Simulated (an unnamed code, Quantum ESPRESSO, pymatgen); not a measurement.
# Which functional reproduces the cell of Na3AgO2?, part 2 of 2

A determination of Na3AgO2 (doi:10.1002/zaac.19824850109, 1982; from the Crystallography Open Database) has the symmetry Ibam by its coordinates and, in the standard setting, a = 5.4630 Å, b = 10.9260 Å, c = 5.9260 Å; the temperature isn't stated. Of 1 other database entry left by a screen for date, conditions and known doubts (one for each paper, copies merged, outliers from papers on other subjects dropped), 1 agrees within 0.3 % on the edges; its volume differs by -0.4 %. The paper may order the axes otherwise. The calculations give a static lattice, without the thermal and zero-point expansion that the measured cell holds, so a cell somewhat smaller than measured can be the better one. How near does each level of theory come, and at what cost?

Plane-wave DFT relaxations.

So far, conv a (Å): step 2 (PBEsol, the base run) 5.43; step 4 (LDA) 5.33; step 5 (PBEsol-D3(BJ)) 5.34.

## (6) PBEsol-D3(BJ) (QE, GBRV)

Level of this step: DFT, PBEsol-D3(BJ), plane waves, GBRV 1.5 ultrasoft potentials, scalar-relativistic, no spin, cell and ions relaxed at zero pressure, no thermal or zero-point expansion (Quantum ESPRESSO).

The next run changes the settings shown in the input.

pw.in

```
&control
  calculation = 'vc-relax'
  pseudo_dir = './'
  outdir = './tmp'
  disk_io = 'none'
  tstress = .true.
  tprnfor = .true.
  forc_conv_thr = 3.89e-04
  etot_conv_thr = 1.0e-4
  nstep = 60
/
&system
  ibrav = 0
  nat = 12
  ntyp = 3
  ecutwfc = 40
  ecutrho = 240
  occupations = 'smearing'
  smearing = 'fd'
  degauss = 0.00367
  vdw_corr = 'dft-d3'
  dftd3_version = 4
  dftd3_threebody = .false.
/
&electrons
  conv_thr = 6.0e-08
  mixing_beta = 0.4
  electron_maxstep = 120
/
&ions
/
&cell
  press_conv_thr = 0.15
/
ATOMIC_SPECIES
  Na 22.990 na_pbesol_v1.5.uspp.F.UPF
  Ag 107.868 ag_pbesol_v1.4.uspp.F.UPF
  O 15.999 o_pbesol_v1.2.uspp.F.UPF
CELL_PARAMETERS angstrom
  -2.73150000 5.46300000 2.96300000
  2.73150000 -5.46300000 2.96300000
  2.73150000 5.46300000 -2.96300000
ATOMIC_POSITIONS crystal
  Na 0.25000000 0.75000000 0.50000000
  Na 0.75000000 0.25000000 0.50000000
  Na 0.49050000 0.25000000 0.24050000
  Na 0.00950000 0.25000000 0.75950000
  Na 0.50950000 0.75000000 0.75950000
  Na 0.99050000 0.75000000 0.24050000
  Ag 0.00000000 0.00000000 0.00000000
  Ag 0.50000000 0.50000000 0.00000000
  O 0.13440000 0.27350000 0.40790000
  O 0.86560000 0.72650000 0.59210000
  O 0.36560000 0.77350000 0.13910000
  O 0.63440000 0.22650000 0.86090000
K_POINTS automatic
  7 7 7 0 0 0
```

Launch:

```console
$ OMP_NUM_THREADS=1 mpirun -n 4 pw.x -nk 4 -in pw.in > pw.x.log
```

The log of the run:

```text
Program PWSCF v.7.5 starts

     This program is part of the open-source Quantum ESPRESSO suite
     for quantum simulation of materials; please cite
         "P. Giannozzi et al., J. Phys.:Condens. Matter 21 395502 (2009);
         "P. Giannozzi et al., J. Phys.:Condens. Matter 29 465901 (2017);
         "P. Giannozzi et al., J. Chem. Phys. 152 154105 (2020);
          URL
     in publications or presentations arising from this work. More details at

     Parallel version (MPI & OpenMP), running on       4 processor cores
     Number of MPI processes:                 4
     Threads/MPI process:                     1

     MPI processes distributed on     1 nodes
     68136 MiB available memory on the printing compute node when the environment starts

     Current dimensions of program PWSCF are:
     Max number of different atomic species (ntypx) = 10
     Max number of k-points (npk) =  40000
     Max angular momentum in pseudopotentials (lmaxx) =  4
     Message from routine setup:
     using ibrav=0 with symmetry is DISCOURAGED, use correct ibrav instead

     K-points division:     npool     =       4
     Subspace diagonalization in iterative solution of the eigenvalue problem:
     a serial algorithm will be used

     G-vector sticks info
     --------------------
     sticks:   dense  smooth     PW     G-vecs:    dense   smooth      PW
     Sum        2471    1641    497                75017    40831    6665

     Using Slab Decomposition

     bravais-lattice index     =            0
     lattice parameter (alat)  =      12.8286  a.u.
     unit-cell volume          =    1193.4951 (a.u.)^3
     number of atoms/cell      =           12
     number of atomic types    =            3
     number of electrons       =       116.00
     number of Kohn-Sham states=           70
     kinetic-energy cutoff     =      40.0000  Ry
     charge density cutoff     =     240.0000  Ry
     scf convergence threshold =      6.0E-08
     mixing beta               =       0.4000
     number of iterations used =            8  plain     mixing
     energy convergence thresh.=      1.0E-04
     force convergence thresh. =      3.9E-04
     press convergence thresh. =      1.5E-01
     Exchange-correlation= SLA  PW   PSX  PSC
                           (   1   4  10   8   0   0   0)
     nstep                     =           60

     celldm(1)=  12.828559  celldm(2)=   0.000000  celldm(3)=   0.000000
     celldm(4)=   0.000000  celldm(5)=   0.000000  celldm(6)=   0.000000

     crystal axes: (cart. coord. in units of alat)
               a(1) = (  -0.402367   0.804734   0.436468 )
               a(2) = (   0.402367  -0.804734   0.436468 )
               a(3) = (   0.402367   0.804734  -0.436468 )

     reciprocal axes: (cart. coord. in units 2 pi/alat)
[...]
End of self-consistent calculation
     [... eigenvalues left out ...]
     the Fermi energy is     7.5130 ev

!    total energy              =   -1291.53968326 Ry
[...]
smearing contrib. (-TS)   =      -0.00000001 Ry
     internal energy E=F+TS    =   -1291.53968326 Ry

     The total energy is F=E-TS. E is the sum of the following terms:
     one-electron contribution =    -798.72623456 Ry
     hartree contribution      =     440.19699132 Ry
     xc contribution           =    -171.34984391 Ry
     ewald contribution        =    -761.43333238 Ry
     DFT-D3 Dispersion         =      -0.22726373 Ry

     convergence has been achieved in   6 iterations

     Forces acting on atoms (cartesian axes, Ry/au):

[...]
atom   11 type  3   force =    -0.00016697    0.00036217    0.00000000
     atom   12 type  3   force =     0.00016697   -0.00036217   -0.00000000

     Total force =     0.001137     Total SCF correction =     0.000013

     Computing stress (Cartesian axis) and pressure

          total   stress  (Ry/bohr**3)                   (kbar)     P=       -0.61
[...]
-0.00000000  -0.00000523  -0.00000000           -0.00       -0.77       -0.00
   0.00000000  -0.00000000  -0.00000113            0.00       -0.00       -0.17

     Energy error            =      6.9E-06 Ry
     Gradient error          =      4.0E-04 Ry/Bohr
     Cell gradient error     =      8.9E-01 kbar

     number of scf cycles    =   9
     number of bfgs steps    =   8

     enthalpy           old  =   -1291.5396763775 Ry
     enthalpy           new  =   -1291.5396832647 Ry

     CASE: enthalpy          _new < enthalpy          _old

     new trust radius        =       0.0038054559 bohr
     new conv_thr            =       0.0000000006 Ry

     new unit-cell volume =   1120.10144 a.u.^3 (   165.98191 Ang^3 )
     density =      4.17853 g/cm^3

CELL_PARAMETERS (angstrom)
[...]
2.675744537  -5.349951772   2.898719888
   2.675744537   5.349951772  -2.898719888

ATOMIC_POSITIONS (crystal)
[...]
O                0.3646630544        0.7751385779        0.1398016324
O                0.6353369456        0.2248614221        0.8601983676

     Message from routine punch:
     Nothing written, as per user request (disk_io='none')
     NEW-OLD atomic charge density approx. for the potential
     New effective cutoffs (rho, wfc):  250.69   41.79

     Check: negative core charge=   -0.000002

[...]

     Self-consistent Calculation

[...]
Threshold (ethr) on eigenvalues was too large:
     Diagonalizing with lowered threshold

[...]
ethr =  2.06E-10,  avg # of iterations =  2.0

     total energy              =   -1291.53968920 Ry
     estimated scf accuracy    <       0.00000003 Ry

     iteration #  4     ecut=    40.00 Ry     beta= 0.40
     Davidson diagonalization with overlap
     ethr =  2.53E-11,  avg # of iterations =  2.0

     total energy              =   -1291.53968920 Ry
     estimated scf accuracy    <          5.5E-09 Ry

     iteration #  5     ecut=    40.00 Ry     beta= 0.40
     Davidson diagonalization with overlap
```

The run was cut off at its time limit.

The time limit ended the run. More cores or a longer limit might finish it.

## (7) All runs together

| run | Δa (%) | Δb (%) | Δc (%) | ΔV (%) | largest atom shift from the start (Å) | wall time |
| --- | --- | --- | --- | --- | --- | --- |
| PBEsol | -0.56 | -0.76 | -0.38 | -1.7 | 0.013 | 66 s |
| LDA | -2.42 | -2.59 | -2.59 | -7.4 | 0.008 | 69 s |
| PBEsol-D3(BJ) | -2.20 | -2.25 | -2.22 | -6.5 | 0.013 | 75 s |

Shifts are changes of fractional coordinates times the final cell. The unnamed code times are on 4 threads of Arm Neoverse V1, shared host.

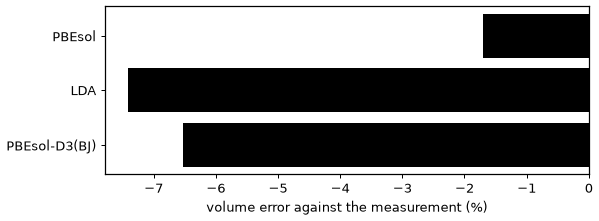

Volume error of each run; bars to the left are cells smaller than measured.

## (8) What came out

```
measured volume                            : 14.738 Å³ an atom
range over the levels shown, base settings : -7.4 to -1.7 %
a, PBEsol                                  : 5.4323 Å (measured 5.4630 Å)
b, PBEsol                                  : 10.8427 Å (measured 10.9260 Å)
c, PBEsol                                  : 5.9034 Å (measured 5.9260 Å)
```

In words: Among the levels shown here at base settings, nearest the measured volume is PBEsol (-1.7 %) and furthest LDA (-7.4 %). Thermal and zero-point motion add to the measured volume, from a few tenths of a percent in stiff or open networks to a few percent in soft salts, soft metals and crystals of the lightest elements, and a static lattice lacks it, so the fair target lies somewhat below the measured value, by an amount that wasn't calculated. The other entries differ from the reference by up to 0.4 % in volume. The order among levels that lie close together is therefore not settled, and convergence was looked at for the base level at most. PBEsol adds 5.7 points of volume to LDA, and both lie below the measurement. Dispersion changes the volume by -4.8 points in PBEsol-D3(BJ). No denser mesh or higher cutoff was run at the base level, so convergence in that isn't shown. Among the unnamed-code levels shown, wall times run from 66 s (PBEsol) to 75 s (PBEsol-D3(BJ)); they depend on the number of relaxation steps and on a shared host as well as on the functional. The series held 2 more runs that this account leaves out, of which 1 didn't finish. A further level at base settings is among them, so «nearest», «furthest» and the ranges hold for the levels shown alone.

[Logs are printed without paths, hosts, clocks, repeated set-up lines and the standing remarks that a program may print on its own settings, such as how far it seeks lower states.]

[Hosts, paths, dates, database ids (printed as entryN), source tags and the programs' standing remarks are cut or masked in the printed files.]

[Quantum ESPRESSO's closing line is left out.]
